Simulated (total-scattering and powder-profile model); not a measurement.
# How far must one measure? G(r) of TiAs and the range of Q

TiAs in the hexagonal space group P6₃/mmc; a = 3.680 Å and c = 6.024 Å (computed by DFT). G(r) was computed from the structure for X-rays, with the data cut at Q = 8 and 27 Å⁻¹.

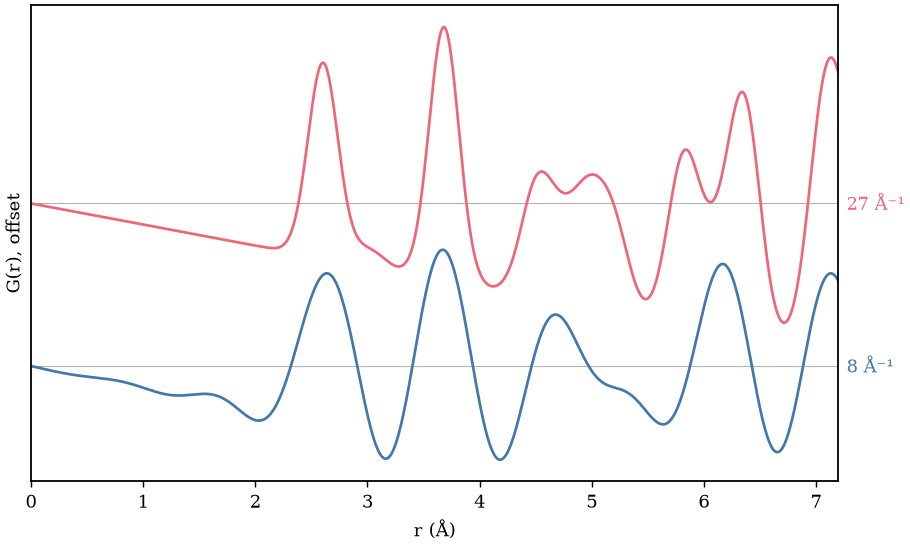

Two distances can be told apart only if they differ by about π/Q_max, which is 0.39 Å at 8 Å⁻¹ and 0.12 Å at 27 Å⁻¹. Thermal motion sets another limit: the pairs at the first distance alone give a peak about 0.31 Å wide, however far the data go. The cut also leaves ripples around every peak, with a period of about 2π/Q_max, 0.79 Å in the lowest curve. They are no distances, though they look like small peaks.
